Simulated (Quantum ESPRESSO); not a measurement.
## Fixed-spin-moment curve of NiCl2

Wanted: E(M) for NiCl2 from a parallel start.

Method: PBEsol with U = 3.6 eV on Ni d (ortho-atomic projectors); plane waves with GBRV 1.5 PBEsol potentials, no spin-orbit coupling, in Quantum ESPRESSO 7.5.

The database entry behind the starting cell differs from later determinations by our own check (an axis about 1.8 % long against later determinations), so it need not match the best structure at ambient conditions.

## (1) The starting structure

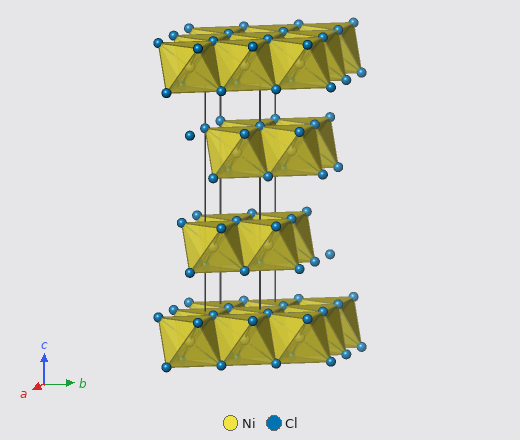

The cell as given, slightly off an axis (nickel yellow, chlorine blue). 2×2×1 cells are drawn. This picture shows the conventional cell, with its axes. Bonds to atoms that aren't drawn are left out. Some periodic images of atoms are drawn too.

Coordinates:

```cif
data_structure
_symmetry_space_group_name_H-M 'P 1'
_symmetry_Int_Tables_number 1
_cell_length_a 6.1297
_cell_length_b 6.1297
_cell_length_c 6.1297
_cell_angle_alpha 33.596
_cell_angle_beta 33.596
_cell_angle_gamma 33.596
_cell_volume 62.82
loop_
_atom_site_label
_atom_site_type_symbol
_atom_site_fract_x
_atom_site_fract_y
_atom_site_fract_z
_atom_site_occupancy
Ni1 Ni 0.00000 0.00000 0.00000 1
Cl2 Cl 0.25000 0.25000 0.25000 1
Cl3 Cl 0.75000 0.75000 0.75000 1
```

The cell comes from the Crystallography Open Database.

## (2) The free run

Contents of pw.in:

```
&CONTROL
  calculation = 'scf'
  prefix = 'pwscf'
  outdir = './tmp'
  pseudo_dir = './pseudo'
  disk_io = 'nowf'
/
&SYSTEM
  ibrav = 0
  celldm(1) = 8
  nat = 3
  ntyp = 2
  ecutwfc = 40
  ecutrho = 280
  nbnd = 25
  occupations = 'smearing'
  smearing = 'fd'
  degauss = 0.00999582
  nspin = 2
  starting_magnetization(1) = 0.1111
  starting_magnetization(2) = 0
/
&ELECTRONS
  conv_thr = 6d-09
  electron_maxstep = 150
  mixing_beta = 0.3
/
ATOMIC_SPECIES
Ni     58.6934 ni_pbesol_v1.4.uspp.F.UPF
Cl     35.4500 cl_pbesol_v1.4.uspp.F.UPF
CELL_PARAMETERS alat
   0.4184562287218    0.2415958163038    1.3649334320916
  -0.4184562287218    0.2415958163038    1.3649334320916
   0.0000000000000   -0.4831916325841    1.3649334320916
ATOMIC_POSITIONS crystal
Ni      0.0000000000    0.0000000000    0.0000000000
Cl      0.2500000000    0.2500000000    0.2500000000
Cl      0.7500000000    0.7500000000    0.7500000000
K_POINTS automatic
8 8 8 0 0 0
HUBBARD {ortho-atomic}
U Ni-3d 3.6000
```

Launch:

```sh
> OMP_NUM_THREADS=1 mpirun -n 2 pw.x -nk 2 -in pw.in > pw.out
```

The program printed:

```text
Program PWSCF v.7.5 starts

     Message from routine setup:
     using ibrav=0 with symmetry is DISCOURAGED, use correct ibrav instead

     K-points division:     npool     =       2
     Subspace diagonalization in iterative solution of the eigenvalue problem:

     G-vector sticks info
     --------------------
     sticks:   dense  smooth     PW     G-vecs:    dense   smooth      PW
     Sum        1643     949    319                33593    14563    2791

     Using Slab Decomposition

     bravais-lattice index     =            0
     lattice parameter (alat)  =       8.0000  a.u.
     unit-cell volume          =     423.9085 (a.u.)^3
     number of atoms/cell      =            3
     number of atomic types    =            2
     number of electrons       =        32.00
     number of Kohn-Sham states=           25
     kinetic-energy cutoff     =      40.0000  Ry
     charge density cutoff     =     280.0000  Ry
     scf convergence threshold =      6.0E-09
     mixing beta               =       0.3000
     number of iterations used =            8  plain     mixing
     Exchange-correlation= SLA  PW   PSX  PSC
                           (   1   4  10   8   0   0   0)
     Hubbard projectors: ortho-atomic
     Hubbard parameters of DFT+U (Dudarev formulation) in eV:
     U(Ni-3d) =  3.6000

     Internal variables: lda_plus_u =T, lda_plus_u_kind = 0

     Internal variables: orbital_resolved =F, hub_pot_fix =F, apply_U = F

     celldm(1)=   8.000000  celldm(2)=   0.000000  celldm(3)=   0.000000
     celldm(4)=   0.000000  celldm(5)=   0.000000  celldm(6)=   0.000000

     crystal axes: (cart. coord. in units of alat)
               a(1) = (   0.418456   0.241596   1.364933 )
               a(2) = (  -0.418456   0.241596   1.364933 )
               a(3) = (   0.000000  -0.483192   1.364933 )

     reciprocal axes: (cart. coord. in units 2 pi/alat)
               b(1) = (  1.194868  0.689857  0.244212 )
               b(2) = ( -1.194868  0.689857  0.244212 )
               b(3) = ( -0.000000 -1.379715  0.244212 )

     PseudoPot. # 1 for Ni read from file:
     ni_pbesol_v1.4.uspp.F.UPF
     Pseudo is Ultrasoft + core correction, Zval = 18.0
     Generated by new atomic code, or converted to UPF format
     Using radial grid of  865 points,  6 beta functions with:
                l(1) =   0
                l(2) =   0
                l(3) =   1
                l(4) =   1
                l(5) =   2
                l(6) =   2
     Q(r) pseudized with 10 coefficients,  rinner =    0.980   0.980   0.980
                                                       0.980   0.980

     PseudoPot. # 2 for Cl read from file:
     cl_pbesol_v1.4.uspp.F.UPF
     Pseudo is Ultrasoft + core correction, Zval =  7.0
     Generated by new atomic code, or converted to UPF format
     Using radial grid of  909 points,  6 beta functions with:
                l(1) =   0
                l(2) =   0
                l(3) =   1
                l(4) =   1
                l(5) =   2
                l(6) =   2
     Q(r) pseudized with  8 coefficients,  rinner =    1.300   1.300   1.300
                                                       1.300   1.300

     atomic species   valence    mass     pseudopotential
     Ni               18.00    58.69340     Ni( 1.00)
     Cl                7.00    35.45000     Cl( 1.00)

     Starting magnetic structure
     atomic species   magnetization
     Ni              0.111
     Cl              0.000

     12 Sym. Ops., with inversion, found

   Cartesian axes

     site n.     atom                  positions (alat units)
         1        Ni     tau(   1) = (   0.0000000   0.0000000   0.0000000  )
         2        Cl     tau(   2) = (   0.0000000   0.0000000   1.0237001  )
         3        Cl     tau(   3) = (   0.0000000   0.0000000   3.0711002  )

     number of k points=    65  Fermi-Dirac smearing, width (Ry)=  0.0100
                       cart. coord. in units 2pi/alat
        k(    1) = (   0.0000000   0.0000000   0.0000000), wk =   0.0019531
        k(    2) = (  -0.0000000  -0.1724644   0.0305265), wk =   0.0117188
        k(    3) = (  -0.0000000  -0.3449287   0.0610530), wk =   0.0117188
        k(    4) = (  -0.0000000  -0.5173931   0.0915796), wk =   0.0117188
        k(    5) = (   0.0000000   0.6898574  -0.1221061), wk =   0.0058594
        [... 60 further k-points ...]

     Dense  grid:    33593 G-vectors     FFT dimensions: (  64,  64,  64)

     Smooth grid:    14563 G-vectors     FFT dimensions: (  48,  48,  48)

     Check: negative core charge=   -0.000006
     Generating pointlists ...
     new r_m :   0.2440 (alat units)  1.9521 (a.u.) for type    1
     new r_m :   0.2440 (alat units)  1.9521 (a.u.) for type    2

     Initial potential from superposition of free atoms

     starting charge      30.0000, renormalised to      32.0000

     negative rho (up, down):  1.634E-02 1.634E-02

     STARTING HUBBARD OCCUPATIONS:

     =================== HUBBARD OCCUPATIONS ===================
     ------------------------ ATOM    1 ------------------------
     Tr[ns(  1)] (up, down, total) =   5.00000  3.00000  8.00000
     Atomic magnetic moment for atom   1 =   2.00000
     [... lines left out ...]
     Number of occupied Hubbard levels =    8.0000

     Atomic wfc used for Hubbard projectors are orthogonalized

     Starting wfcs are   21 randomized atomic wfcs +    4 random wfcs

     Self-consistent Calculation

     iteration #  1     ecut=    40.00 Ry     beta= 0.30
     Davidson diagonalization with overlap
     ethr =  1.00E-02,  avg # of iterations =  6.0

     =================== HUBBARD OCCUPATIONS ===================
     ------------------------ ATOM    1 ------------------------
     Tr[ns(  1)] (up, down, total) =   2.70171  0.58902  3.29073
     Atomic magnetic moment for atom   1 =   2.11269
     [... lines left out ...]
     Number of occupied Hubbard levels =    3.2907

     negative rho (up, down):  1.577E-02 1.574E-02

     total energy              =    -399.14563328 Ry
     estimated scf accuracy    <      28.67266314 Ry

     total magnetization       =     2.26 Bohr mag/cell
     absolute magnetization    =     2.37 Bohr mag/cell

     iteration #  2     ecut=    40.00 Ry     beta= 0.30
     Davidson diagonalization with overlap
     ethr =  1.00E-02,  avg # of iterations =  3.0

     negative rho (up, down):  1.507E-02 1.505E-02

     total energy              =    -408.50023882 Ry
     estimated scf accuracy    <      19.76432168 Ry

     total magnetization       =     0.12 Bohr mag/cell
     absolute magnetization    =     0.15 Bohr mag/cell

     iteration #  3     ecut=    40.00 Ry     beta= 0.30
     Davidson diagonalization with overlap
     ethr =  1.00E-02,  avg # of iterations =  2.0

     negative rho (up, down):  1.488E-02 1.476E-02

     total energy              =    -408.67271477 Ry
     estimated scf accuracy    <       4.07828523 Ry

     total magnetization       =     0.59 Bohr mag/cell
     absolute magnetization    =     0.60 Bohr mag/cell

     [... further iterations left out ...]

     iteration # 14     ecut=    40.00 Ry     beta= 0.30
     Davidson diagonalization with overlap
     ethr =  3.00E-10,  avg # of iterations =  2.0

     negative rho (up, down):  1.493E-02 1.431E-02

     total energy              =    -409.53811152 Ry
     estimated scf accuracy    <       0.00000024 Ry

     total magnetization       =     2.00 Bohr mag/cell
     absolute magnetization    =     2.06 Bohr mag/cell

     iteration # 15     ecut=    40.00 Ry     beta= 0.30
     Davidson diagonalization with overlap
     ethr =  3.00E-10,  avg # of iterations =  2.0

     negative rho (up, down):  1.493E-02 1.431E-02

     total energy              =    -409.53811237 Ry
     estimated scf accuracy    <       0.00000001 Ry

     total magnetization       =     2.00 Bohr mag/cell
     absolute magnetization    =     2.06 Bohr mag/cell

     iteration # 16     ecut=    40.00 Ry     beta= 0.30
     Davidson diagonalization with overlap
     ethr =  4.25E-11,  avg # of iterations =  1.9

     negative rho (up, down):  1.493E-02 1.431E-02

     total energy              =    -409.53811279 Ry
     estimated scf accuracy    <          8.5E-09 Ry

     total magnetization       =     2.00 Bohr mag/cell
     absolute magnetization    =     2.06 Bohr mag/cell

     iteration # 17     ecut=    40.00 Ry     beta= 0.30
     Davidson diagonalization with overlap
     ethr =  2.64E-11,  avg # of iterations =  1.9

     negative rho (up, down):  1.493E-02 1.431E-02

     Magnetic moment per site  (integrated on atomic sphere of radius R)
     atom   1 (R=0.244)  charge= 16.3065  magn=  1.6190
     atom   2 (R=0.244)  charge=  5.4488  magn=  0.1618
     atom   3 (R=0.244)  charge=  5.4488  magn=  0.1618

     End of self-consistent calculation

     =================== HUBBARD OCCUPATIONS ===================
     ------------------------ ATOM    1 ------------------------
     Tr[ns(  1)] (up, down, total) =   4.97654  3.36235  8.33888
     Atomic magnetic moment for atom   1 =   1.61419
     [... lines left out ...]
     Number of occupied Hubbard levels =    8.3389

     Number of k-points >= 100: set verbosity='high' to print the bands.

     the Fermi energy is     5.0066 ev

!    total energy              =    -409.53811318 Ry
     estimated scf accuracy    <          4.5E-10 Ry
     smearing contrib. (-TS)   =      -0.00004201 Ry
     internal energy E=F+TS    =    -409.53807117 Ry

     The total energy is F=E-TS. E is the sum of the following terms:
     one-electron contribution =    -361.60821508 Ry
     hartree contribution      =     190.69850479 Ry
     xc contribution           =     -53.72506604 Ry
     ewald contribution        =    -184.95283900 Ry
     Hubbard energy            =       0.04954416 Ry

     total magnetization       =     2.00 Bohr mag/cell
     absolute magnetization    =     2.06 Bohr mag/cell

     convergence has been achieved in  17 iterations

=------------------------------------------------------------------------------=
   JOB DONE.
=------------------------------------------------------------------------------=
```

Wall time 3.4 min (2 MPI ranks of Intel Xeon Platinum 8175M at 2.50GHz (Skylake/Cascade Lake), shared host); peak memory 0.41 GiB.

Spin moment in the atom's sphere by atom:

```tsv
atom	spin moment in the atom's sphere (μB)
Ni1	1.62
Cl2	0.16
Cl3	0.16
```

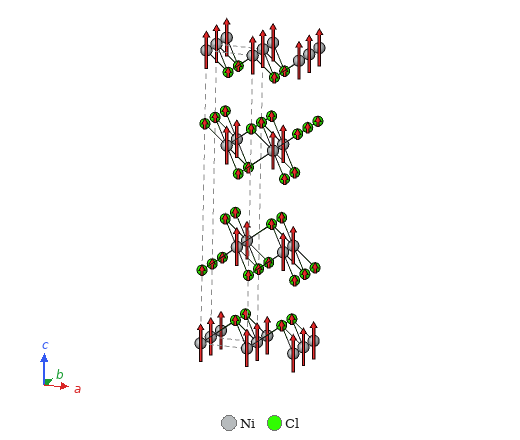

Spin moment in the atom's sphere as arrows, the longest 1.62 μB. Up and down stand for the sign. Arrows give size and sign along the axis of quantisation, drawn up and down the page. Each arrow also spans its atom, so small moments look longer than they are. Bonds to atoms that aren't drawn are left out. 2×2×1 conventional cells are drawn. Some periodic images of atoms are drawn too.

Numbers from this step:

- smearing term TS: 5.72e-4 eV
- magnetization: 2 μB
- absolute magnetization: 2.057 μB
- final state: ferromagnetic

## (3) Moment fixed at 0 μB

The two spin channels are filled to separate Fermi energies, so that the total moment meets the target. Half of the up one less the down one is the slope dE/dM.

Edit pw.in of step 2 so:

```diff
@@ -19,4 +19,5 @@
   nspin = 2
-  starting_magnetization(1) = 0.1111
+  starting_magnetization(1) = 0.0056
   starting_magnetization(2) = 0
+  tot_magnetization = 0
 /
```

The program printed:

```text
     [... lines left out ...]
Program PWSCF v.7.5 starts
     [... lines left out ...]
     number of atoms/cell      =            3
     [... lines left out ...]
     number of electrons       =        32.00 (up:  16.00, down:  16.00)
     number of Kohn-Sham states=           25
     kinetic-energy cutoff     =      40.0000  Ry
     charge density cutoff     =     280.0000  Ry
     scf convergence threshold =      6.0E-09
     [... lines left out ...]
     12 Sym. Ops., with inversion, found
     [... lines left out ...]
     number of k points=    65  Fermi-Dirac smearing, width (Ry)=  0.0100
     [... lines left out ...]
     iteration # 18     ecut=    40.00 Ry     beta= 0.30
     [... lines left out ...]
     Magnetic moment per site  (integrated on atomic sphere of radius R)
     atom   1 (R=0.244)  charge= 16.4452  magn= -0.0001
     atom   2 (R=0.244)  charge=  5.4014  magn=  0.0001
     atom   3 (R=0.244)  charge=  5.4014  magn=  0.0001
     [... lines left out ...]
     Tr[ns(  1)] (up, down, total) =   4.30027  4.30039  8.60067
     [... lines left out ...]
     the spin up/dw Fermi energies are     5.0026    5.0023 ev
!    total energy              =    -409.43343718 Ry
     estimated scf accuracy    <          5.5E-09 Ry
     smearing contrib. (-TS)   =      -0.02388149 Ry
     [... lines left out ...]
     total magnetization       =     0.00 Bohr mag/cell
     absolute magnetization    =     0.00 Bohr mag/cell
     convergence has been achieved in  18 iterations
```

Wall time 3.5 min (2 MPI ranks); peak memory 0.42 GiB.

This step gave:

```yaml
magnetization: 0 μB
absolute_magnetization: 0 μB
half_the_difference_of_the_two_fermi_energies: 0.2 meV
largest_moment: 0 μB
```

## (4) Moment fixed at 0.337 μB

Edit pw.in of step 3 so:

```diff
@@ -19,5 +19,5 @@
   nspin = 2
-  starting_magnetization(1) = 0.0056
+  starting_magnetization(1) = 0.0187
   starting_magnetization(2) = 0
-  tot_magnetization = 0
+  tot_magnetization = 0.337
 /
```

The program printed:

```text
     [... lines left out ...]
Program PWSCF v.7.5 starts
     [... lines left out ...]
     number of atoms/cell      =            3
     [... lines left out ...]
     number of electrons       =        32.00 (up:  16.17, down:  15.83)
     number of Kohn-Sham states=           25
     kinetic-energy cutoff     =      40.0000  Ry
     charge density cutoff     =     280.0000  Ry
     scf convergence threshold =      6.0E-09
     [... lines left out ...]
     12 Sym. Ops., with inversion, found
     [... lines left out ...]
     number of k points=    65  Fermi-Dirac smearing, width (Ry)=  0.0100
     [... lines left out ...]
     iteration # 18     ecut=    40.00 Ry     beta= 0.30
     [... lines left out ...]
     Magnetic moment per site  (integrated on atomic sphere of radius R)
     atom   1 (R=0.244)  charge= 16.4423  magn=  0.4301
     atom   2 (R=0.244)  charge=  5.4025  magn= -0.0397
     atom   3 (R=0.244)  charge=  5.4025  magn= -0.0397
     [... lines left out ...]
     Tr[ns(  1)] (up, down, total) =   4.51406  4.07989  8.59395
     [... lines left out ...]
     the spin up/dw Fermi energies are     4.6248    5.4484 ev
!    total energy              =    -409.43867568 Ry
     estimated scf accuracy    <          4.1E-09 Ry
     smearing contrib. (-TS)   =      -0.02322236 Ry
     [... lines left out ...]
     total magnetization       =     0.34 Bohr mag/cell
     absolute magnetization    =     0.54 Bohr mag/cell
     convergence has been achieved in  18 iterations
```

Run time: 3.4 min. Hardware: 2 MPI ranks; peak memory 0.41 GiB.

[end of part 1 of 2]

[Logs and program files are shortened in this print: banners, set-up blocks, solver, clock and traceback lines can be left out without a mark of their own.]

[Logs are printed without paths, hosts, clocks, repeated set-up lines and the standing remarks that a program may print on its own settings, such as how far it seeks lower states.]

[Hosts, paths, dates, database ids (printed as entryN), source tags and the programs' standing remarks are cut or masked in the printed files.]

[Where a cell is said to come from a database of computed structures, the database is the Materials Project.]
